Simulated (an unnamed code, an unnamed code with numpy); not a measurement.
# WS2 (Tungstenite): photoexcited carriers and the lattice, part 2 of 2

Wanted: the softening of WS2 (Tungstenite) under strong photoexcitation. The cell was relaxed beforehand at this level; its volume lies 4.8 % under that of the starting entry.

unnamed code; DFT PBEsol+D4, scalar-relativistic, plane waves, PAW.

So far. Step 3 (Self-consistent run, excited electrons 0 e/cell): At this level the gap is 0.81 eV on the k-mesh of the self-consistent run, which can miss the band edges. The relaxed cell has a = 3.131, c = 17.899 Å (conventional setting).

### 5. Self-consistent run, excited carriers

Contents of input.yaml:

```yaml
crystal:
  lattice:
    - [1.5654994891, 0.9038415514, 5.9664065464]
    - [-1.5654994891, 0.9038415514, 5.9664065464]
    - [0.0, -1.8076831029, 5.9664065464]
  atoms:
    - { symbol: W, position: [0.9993487181, -0.0006512819, -0.0006512819] }
    - { symbol: S, position: [0.7535998052, 0.7535998052, 0.7535998052] }
    - { symbol: S, position: [0.5783514768, 0.5783514768, 0.5783514768] }
kpoints:
  mp_grid: { grid: [12, 12, 12] }
hamiltonian:
  xc: pbesol
  dispersion: d4
scf:
  occupations: { method: fermi_dirac, width: 0.026, conduction_electrons: 0.03 }
  n_extra_bands: 9
output:
  forces: true
  stress: true
  eigenvalues: true
  populations: true
```

Launch:

```
dft run input.yaml --threads 4 --pin off --max-ram 8192MiB --backend cpu --events-out ev --progress --plain --runs-dir out
```

Numbers of over 12 decimals in the logs are rounded to 6 here.

The program printed:

```text
[...]
Crystal: 3 atoms, lattice volume = 50.653 Å³
Basis set: ecut = 420 eV, 997 PW (Γ), FFT grids on a1−a3, a2−a3, a3, exchange–correlation on 48×48×90 points (8 copies of the dense FFT grid, shifted against one another)
Bands: 23, of which v1, the nominal top of the filled ones, is band 13 counted from 1 (12 counted from 0)
Symmetry: 6 space group operations
[...]
k-point 2: bands = [... 9 lower, 9.4412, 9.5705, 10.9673, 11.2470, 14.0213, 14.7652, 14.9519, 15.4401, ... 6 higher]
  k-point 188: bands = [... 9 lower, 8.9495, 10.2784, 10.2784, 12.6039, 14.8298, 14.8298, 14.9278, 14.9278, ... 6 higher]
--- Löwdin populations: 3 sites ---
  site symbol       q [e]
     0      W     13.5884
     1      S      6.0820
     2      S      6.0877
  spilling = 0.009303 (of n_electrons = 26.000000)
[key lines of the parts left out:]
SCF converged after 8 iterations
Free energy (F): -12029.827319 eV
Fermi energy:    12.910164 (holes 12.266200, electrons 13.554128) eV
P = ⅓ Tr σ = -0.0753 GPa (-0.753 kbar)
```

Wall time 5.1 s (4 threads of Arm Neoverse V2, shared host); peak memory 0.51 GiB.

### 6. Phonons, excited electrons 0.03 e/cell

Changes to input.yaml since step 5:

```diff
@@ -18,5 +18,5 @@
 output:
-  forces: true
-  stress: true
   eigenvalues: true
-  populations: true
+phonons:
+  method: fd
+  supercell: [1, 1, 1]
```

The program printed:

```text
[...]
Crystal: 3 atoms, lattice volume = 50.653 Å³
Basis set: ecut = 420 eV, 997 PW (Γ), exchange–correlation on 90×90×90 points (8 copies of the dense FFT grid, shifted against one another)
Bands: 23, of which v1, the nominal top of the filled ones, is band 13 counted from 1 (12 counted from 0)
Symmetry: 6 space group operations
k-points: 189 of 1728 (time reversal used)
[...]
k-point 188: bands = [... 9 lower, 8.9495, 10.2784, 10.2784, 12.6039, 14.8298, 14.8298, 14.9278, 14.9278, ... 6 higher]
[...]
ASR residual: 3.181e-4 → 0.000e0 eV/Å²; symmetrization residual: 9.568e-5 eV/Å²
[...]
largest component of a force at the reference: 1.8e-2 eV/Å
  ASR residual per site (eV/Å²): 1.17e-4 1.21e-4 3.18e-4
  Γ frequencies (cm⁻¹): 0.00 0.00 0.00 300.21 300.21 356.90 356.90 423.91 430.52
[...]
[key lines of the parts left out:]
SCF converged after 11 iterations
Free energy (F): -12029.827319 eV
Fermi energy:    12.910111 (holes 12.266144, electrons 13.554077) eV
```

It took 41 s on 4 threads; peak memory 0.91 GiB; 2.6 min of CPU time.

### 7. Self-consistent run, excited carriers

input.yaml, the sections that differ from step 6:

```yaml
scf:
  occupations: { method: fermi_dirac, width: 0.026, conduction_electrons: 0.12 }
  n_extra_bands: 9
output:
  forces: true
  stress: true
  eigenvalues: true
  populations: true
# crystal, kpoints, hamiltonian: as in step 6
# phonons: removed
```

The program printed:

```text
[...]
Crystal: 3 atoms, lattice volume = 50.653 Å³
Basis set: ecut = 420 eV, 997 PW (Γ), FFT grids on a1−a3, a2−a3, a3, exchange–correlation on 48×48×90 points (8 copies of the dense FFT grid, shifted against one another)
Bands: 23, of which v1, the nominal top of the filled ones, is band 13 counted from 1 (12 counted from 0)
Symmetry: 6 space group operations
[...]
k-point 2: bands = [... 9 lower, 9.4386, 9.5620, 10.9556, 11.2358, 14.0170, 14.7616, 14.9441, 15.4319, ... 6 higher]
  k-point 188: bands = [... 9 lower, 8.9477, 10.2692, 10.2692, 12.5870, 14.8235, 14.8235, 14.9219, 14.9219, ... 6 higher]
--- Löwdin populations: 3 sites ---
  site symbol       q [e]
     0      W     13.5865
     1      S      6.0810
     2      S      6.0870
  spilling = 0.009444 (of n_electrons = 26.000000)
[key lines of the parts left out:]
SCF converged after 8 iterations
Free energy (F): -12029.675186 eV
Fermi energy:    12.750561 (holes 11.798481, electrons 13.702642) eV
P = ⅓ Tr σ = 0.0575 GPa (0.575 kbar)
```

Run time: 5.1 s. Hardware: 4 threads; peak memory 0.51 GiB.

The largest force, 0.11 eV/Å, shows that the atoms would still move at this level, mesh and basis.

### 8. Phonons, excited electrons 0.12 e/cell

Changes to input.yaml since step 7:

```diff
@@ -18,5 +18,5 @@
 output:
-  forces: true
-  stress: true
   eigenvalues: true
-  populations: true
+phonons:
+  method: fd
+  supercell: [1, 1, 1]
```

The program printed:

```text
[...]
Crystal: 3 atoms, lattice volume = 50.653 Å³
Basis set: ecut = 420 eV, 997 PW (Γ), exchange–correlation on 90×90×90 points (8 copies of the dense FFT grid, shifted against one another)
Bands: 23, of which v1, the nominal top of the filled ones, is band 13 counted from 1 (12 counted from 0)
Symmetry: 6 space group operations
k-points: 189 of 1728 (time reversal used)
[...]
k-point 188: bands = [... 9 lower, 8.9477, 10.2692, 10.2692, 12.5869, 14.8235, 14.8235, 14.9219, 14.9219, ... 6 higher]
[...]
ASR residual: 2.392e-4 → 0.000e0 eV/Å²; symmetrization residual: 2.852e-4 eV/Å²
[...]
largest component of a force at the reference: 1.1e-1 eV/Å
  ASR residual per site (eV/Å²): 2.39e-4 1.78e-4 1.79e-4
  Γ frequencies (cm⁻¹): 0.00 0.00 0.00 294.28 294.28 354.80 354.80 407.96 412.49
[...]
[key lines of the parts left out:]
SCF converged after 11 iterations
Free energy (F): -12029.675186 eV
Fermi energy:    12.750519 (holes 11.798433, electrons 13.702604) eV
```

It took 44 s on 4 threads; peak memory 0.91 GiB.

### 9. Self-consistent run, excited carriers

input.yaml, the sections that differ from step 8:

```yaml
scf:
  occupations: { method: fermi_dirac, width: 0.026, conduction_electrons: 0.3 }
  n_extra_bands: 9
output:
  forces: true
  stress: true
  eigenvalues: true
  populations: true
# crystal, kpoints, hamiltonian: as in step 8
# phonons: removed
```

The program printed:

```text
[...]
Crystal: 3 atoms, lattice volume = 50.653 Å³
Basis set: ecut = 420 eV, 997 PW (Γ), FFT grids on a1−a3, a2−a3, a3, exchange–correlation on 48×48×90 points (8 copies of the dense FFT grid, shifted against one another)
Bands: 23, of which v1, the nominal top of the filled ones, is band 13 counted from 1 (12 counted from 0)
Symmetry: 6 space group operations
[...]
k-point 2: bands = [... 9 lower, 9.4271, 9.5548, 10.9482, 11.2274, 14.0098, 14.7535, 14.9385, 15.4269, ... 6 higher]
  k-point 188: bands = [... 9 lower, 8.9354, 10.2623, 10.2623, 12.5803, 14.8159, 14.8159, 14.9157, 14.9157, ... 6 higher]
--- Löwdin populations: 3 sites ---
  site symbol       q [e]
     0      W     13.5805
     1      S      6.0804
     2      S      6.0869
  spilling = 0.009699 (of n_electrons = 26.000000)
[key lines of the parts left out:]
SCF converged after 9 iterations
Free energy (F): -12029.284839 eV
Fermi energy:    12.724720 (holes 11.544589, electrons 13.904851) eV
P = ⅓ Tr σ = 1.0482 GPa (10.482 kbar)
```

Elapsed: 5.2 s, on 4 threads; peak memory 0.52 GiB.

### 10. Phonons, excited electrons 0.3 e/cell

Changes to input.yaml since step 9:

```diff
@@ -18,5 +18,5 @@
 output:
-  forces: true
-  stress: true
   eigenvalues: true
-  populations: true
+phonons:
+  method: fd
+  supercell: [1, 1, 1]
```

The program printed:

```text
[...]
Crystal: 3 atoms, lattice volume = 50.653 Å³
Basis set: ecut = 420 eV, 997 PW (Γ), exchange–correlation on 90×90×90 points (8 copies of the dense FFT grid, shifted against one another)
Bands: 23, of which v1, the nominal top of the filled ones, is band 13 counted from 1 (12 counted from 0)
Symmetry: 6 space group operations
k-points: 189 of 1728 (time reversal used)
[...]
k-point 188: bands = [... 9 lower, 8.9354, 10.2623, 10.2623, 12.5803, 14.8159, 14.8159, 14.9157, 14.9157, ... 6 higher]
[...]
ASR residual: 4.208e-4 → 0.000e0 eV/Å²; symmetrization residual: 1.003e-4 eV/Å²
[...]
largest component of a force at the reference: 3.0e-1 eV/Å
  ASR residual per site (eV/Å²): 4.21e-4 1.98e-4 3.96e-4
  Γ frequencies (cm⁻¹): 0.00 0.00 0.00 283.36 283.36 351.72 351.72 370.29 410.63
[...]
[key lines of the parts left out:]
SCF converged after 11 iterations
Free energy (F): -12029.284839 eV
Fermi energy:    12.724713 (holes 11.544583, electrons 13.904844) eV
```

Wall time 42 s (4 threads); peak memory 0.91 GiB.

### 11. The series

This step: DFT PBEsol+D4, scalar-relativistic, plane waves, PAW (unnamed code with numpy post-processing).

At the cell of the ground state; adiabatic phonons, no LO-TO term. Series, by row:

| x electrons a cell held in the conduction bands (e/cell) | carriers (cm^-3) | pressure change (GPa) | gap between the band sets (eV) | Fermi level - valence top (eV) | largest force component (eV/Å) | highest Γ mode (cm⁻¹) | lowest optical Γ mode (cm⁻¹) | lowest mode off Γ (cm⁻¹) |
| --- | --- | --- | --- | --- | --- | --- | --- | --- |
| 0 | 0 | -0.001 | 0.8114 | - | 4.00e-4 | 437.5 | 301.6 | - |
| 0.03 | 5.92e20 | -0.076 | 0.8196 | - | 0.0179 | 430.5 | 300.2 | - |
| 0.12 | 2.37e21 | 0.057 | 0.8317 | - | 0.1087 | 412.5 | 294.3 | - |
| 0.3 | 5.92e21 | 1.047 | 0.8322 | - | 0.2972 | 410.6 | 283.4 | - |

Frequency against x electrons a cell held in the conduction bands:

```
x electrons a cell held in the conduction bands (e/cell)  highest Γ mode (cm⁻¹)  lowest optical Γ mode (cm⁻¹)
                                                   0.000                    438                           302
                                                   0.030                    430                           300
                                                   0.120                    412                           294
                                                   0.300                    411                           283
```

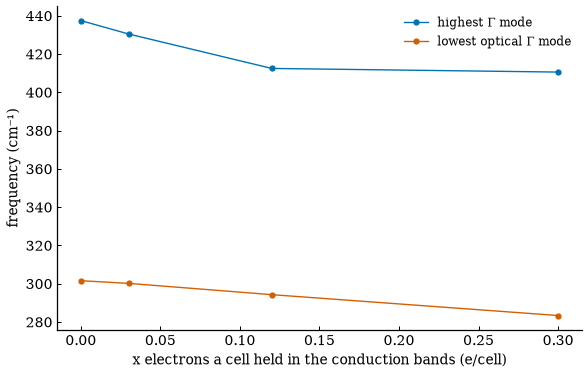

Frequency against x electrons a cell held in the conduction bands.

### 12. What came out

```json
{
 "x electrons a cell held in the conduction bands (e/cell), first and last": "0 and 0.3",
 "carriers (cm^-3), first and last": "0 and 5.92e21",
 "pressure change (GPa), first and last": "-0.001 and 1.047",
 "gap between the band sets (eV), first and last": "0.8114 and 0.8322",
 "largest force component (eV/Å), first and last": "4.00e-4 and 0.2972",
 "highest Γ mode (cm⁻¹), first and last": "437.5 and 410.6",
 "lowest optical Γ mode (cm⁻¹), first and last": "301.6 and 283.4"
}
```

**Reading.** With 0.3 excited electrons a cell the highest zone-centre frequency falls by 6.1 %. The highest zone-centre frequency goes from 438 to 411 cm⁻¹ at the last point. At the last point the carriers raise the mean pressure on the clamped cell by 1.0 GPa. Frequencies are ranked by size, not followed by pattern, so where modes cross a single mode can soften far more than these figures show. In the members of the series only the zone centre was solved for the phonons. The ions stay at their ground-state places. The gap column is the Kohn–Sham value and leaves out the change in screened exchange among the carriers. Electrons and holes keep separate Fermi levels, as after a light pulse and before recombination. Spin–orbit coupling is left out, which can shift and split bands of the heavier elements. In the phonons the dispersion term enters with its coefficients frozen at the resting geometry.

[Launcher and loader lines and one remark on files are left out of these logs.]

[Logs are printed without paths, hosts, clocks, repeated set-up lines and the standing remarks that a program may print on its own settings, such as how far it seeks lower states.]

[Hosts, paths, dates, database ids (printed as entryN), source tags and the programs' standing remarks are cut or masked in the printed files.]
